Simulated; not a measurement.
# The band structure of GeBr₂

A single layer of GeBr₂ with a hexagonal cell, 3.2 Å from its lowest to its highest nuclei; a = 4.068 Å in the plane. The plot shows bands computed with PBE (a plane-wave cutoff of 420 eV and 8 × 8 × 1 k-points). Zero is the top of the valence band.

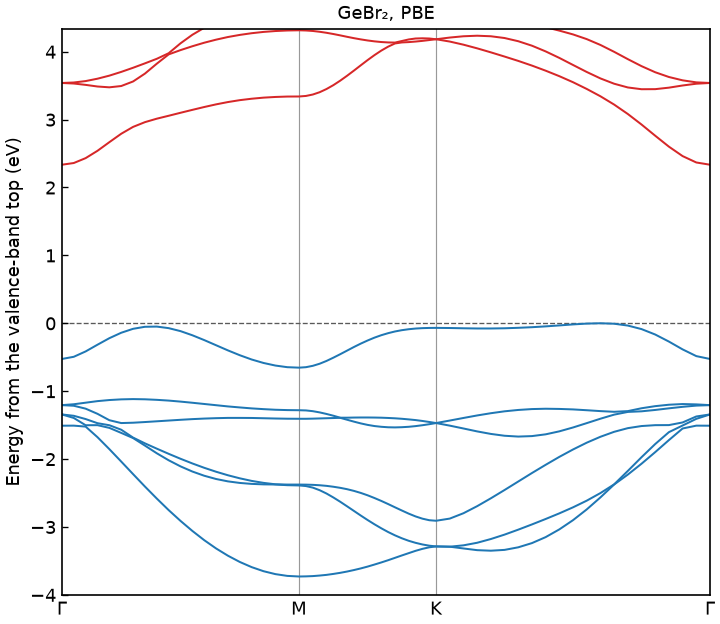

## Read from the plot

1. Where on the path is the highest filled state?
2. Where does the lowest empty state lie?
3. Is the gap on this path direct, and how large is it?

## Answers

1. Between Γ and K (about 40 % of the way from Γ).
2. At Γ.
3. Indirect, 2.33 eV; the smallest vertical gap is 2.85 eV.

PBE as a rule gives too small a gap, so the measured one is probably larger. Spin–orbit coupling isn't included.

Cost of the run (SCF and bands, PBE, GeBr2, 3 atoms, k-mesh 8×8×1, cutoff 420 eV): 2.1 s of wall time on 4 threads of Intel Xeon Platinum 8375C at 2.90GHz (Ice Lake), shared host.
